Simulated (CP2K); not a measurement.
## Energy of CoSi2 along an even scaling of the cell

System: CoSi2 (3 atoms in the cell).
Method: Kohn-Sham DFT of a periodic cell, PBE, GTH-PBE with UZH-TZVP basis, spin-polarised (CP2K 2026.2).

The 6 runs differ only in the geometry, by an even scaling of the cell at fixed fractional positions. The structure derives from an entry of the Crystallography Open Database.

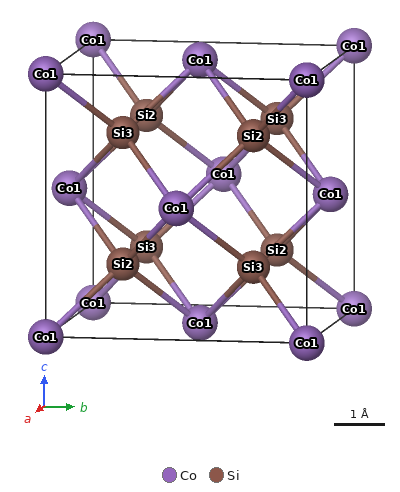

Figure 1. The structure of run 4 (ball-and-stick view of the cell 4 times as large as that of the calculation, set on its symmetry axes, seen slightly off an axis; atoms are numbered from 1 in the order of the input). An atom can appear more than once, as a periodic image.

## Input of run 4
```
&GLOBAL
  PROJECT cosi2_eos
  RUN_TYPE ENERGY_FORCE
  PRINT_LEVEL LOW
&END GLOBAL
&FORCE_EVAL
  METHOD QS
  STRESS_TENSOR ANALYTICAL
  &DFT
    BASIS_SET_FILE_NAME BASIS_MOLOPT_UZH
    POTENTIAL_FILE_NAME POTENTIAL_UZH
    UKS T
    MULTIPLICITY 4
    WFN_RESTART_FILE_NAME previous-RESTART.kp
    &MGRID
      CUTOFF 850
      REL_CUTOFF 60
      NGRIDS 4
    &END MGRID
    &QS
      METHOD GPW
      EPS_DEFAULT 1.0E-10
    &END QS
    &KPOINTS
      SCHEME MONKHORST-PACK 9 9 9
      GAMMA_CENTERED T
      SYMMETRY T
      SYMMETRY_BACKEND SPGLIB
    &END KPOINTS
    &SCF
      SCF_GUESS RESTART
      EPS_SCF 1.0E-6
      MAX_SCF 150
      ADDED_MOS 15 18
      CHOLESKY OFF
      EPS_EIGVAL 1.0E-7
      &DIAGONALIZATION ON
        ALGORITHM STANDARD
      &END DIAGONALIZATION
      &MIXING ON
        METHOD PULAY_MIXING
        ALPHA 0.4
        BETA 1.5
        NBUFFER 6
      &END MIXING
      &SMEAR ON
        METHOD FERMI_DIRAC
        ELECTRONIC_TEMPERATURE 580.23
      &END SMEAR
    &END SCF
    &XC
      &XC_FUNCTIONAL PBE
      &END XC_FUNCTIONAL
    &END XC
    &PRINT
      &KPOINTS ON
      &END KPOINTS
      &MULLIKEN ON
      &END MULLIKEN
      &MO ON
        ENERGIES T
        OCCUPATION_NUMBERS T
        &EACH
          QS_SCF 0
        &END EACH
        ADD_LAST NUMERIC
      &END MO
    &END PRINT
  &END DFT
  &SUBSYS
    &CELL
      ABC 3.8123458690 3.8123458690 3.8123458691
      ALPHA_BETA_GAMMA 59.9999999999 60.0000000004 60.0000000003
      PERIODIC XYZ
    &END CELL
    &COORD
      SCALED
      Co  0.0000000000 0.0000000000 0.0000000000
      Si  0.7500000000 0.7500000000 0.7500000000
      Si  0.2500000000 0.2500000000 0.2500000000
    &END COORD
    &KIND Co
      BASIS_SET TZVP-MOLOPT-PBE-GTH-q17
      POTENTIAL GTH-PBE-q17
      MAGNETIZATION 2.0
    &END KIND
    &KIND Si
      BASIS_SET TZVP-MOLOPT-PBE-GTH-q4
      POTENTIAL GTH-PBE-q4
    &END KIND
    &PRINT
      &ATOMIC_COORDINATES ON
      &END ATOMIC_COORDINATES
      &CELL ON
      &END CELL
    &END PRINT
  &END SUBSYS
  &PRINT
    &FORCES ON
    &END FORCES
    &STRESS_TENSOR ON
    &END STRESS_TENSOR
  &END PRINT
&END FORCE_EVAL
```

Command:
```bash
OMP_NUM_THREADS=2 cp2k.psmp -i cosi2_eos.inp -o cosi2_eos.out
```

Run 2 has the same physical settings and fractional positions; its lattice vectors (Å) are:
```
   3.736078    0.000000    0.000000
   1.868039    3.235539    0.000000
   1.868039    1.078513    3.050495
```

## Results, with one run withheld

| run | volume per atom (Å³) | free energy per atom, from the lowest run given (meV) | pressure (GPa) |
| --- | --- | --- | --- |
| 1 | 12.036 | 28.43 | 13.14 |
| 2 | 12.292 | ? | ? |
| 3 | 12.548 | 1.31 | 4.15 |
| 4 | 13.060 | 0.00 | −3.06 |
| 5 | 13.316 | 7.37 | −6.10 |
| 6 | 13.572 | 19.33 | −8.81 |

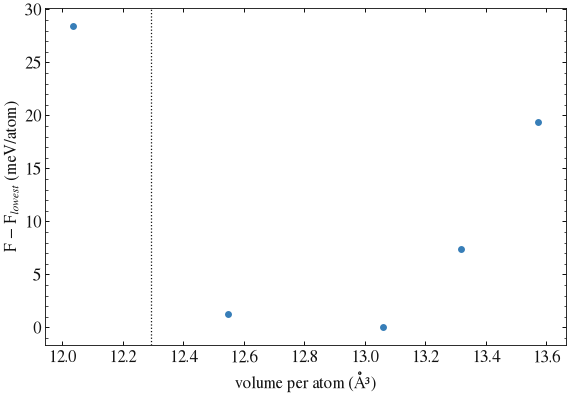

Figure 2. Free energy per atom of the runs given; the dotted line marks run 2.

Estimate the energy of run 2 from the others.

A cubic polynomial in V^(−2/3) (the Birch–Murnaghan form), fitted to the 5 runs given, misses them by under 0.01 meV per atom. With x = V^(−2/3) − 0.18193 Å⁻², it reads F = −2.0993 − 530.27 x + 4.8084e+05 x² + 7.9882e+05 x³ (meV per atom). At run 2 it gives 11.27 meV per atom, and the run itself gives 11.28. The slope of the fit gives a pressure −dF/dV of 8.40 GPa there, and the run prints 8.40 GPa. The fit has its minimum at 12.828 Å³ per atom, where V d²F/dV² gives 178 GPa: the bulk modulus at this level, since symmetry fixes the shape and the positions.

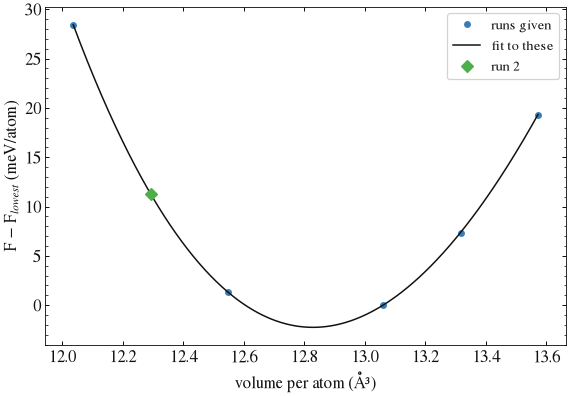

Figure 3. The fit and the withheld run.

## Some lines of the output (run 2)
```
[...]
 CELL| Volume [angstrom^3]:                                            36.875078
 CELL_REF| Volume [angstrom^3]:                                        36.875078
                        Smear method:                                FERMI_DIRAC
  Step     Update method      Time    Convergence         Total energy    Change
  Fermi energy:                                                 0.40784441048268
  Total energy:                                              -153.28271752350176
  Total energy (extrapolated to T->0):                       -153.28252829283636
 MO| E(Fermi):            0.407844 a.u.         11.098011 eV
 MO| Band gap:            0.000000 a.u.          0.000002 eV
 MO| Band gap:            0.012702 a.u.          0.345626 eV
 MO| Band gap:            0.027477 a.u.          0.747679 eV
```

Timing: 6 timed runs behind this (PBE single point; inputs of 3 atoms) took 98 s to 2 min of wall time each (median 1.7 min), on 2 threads of Arm Neoverse V2. The hosts were shared with other jobs.
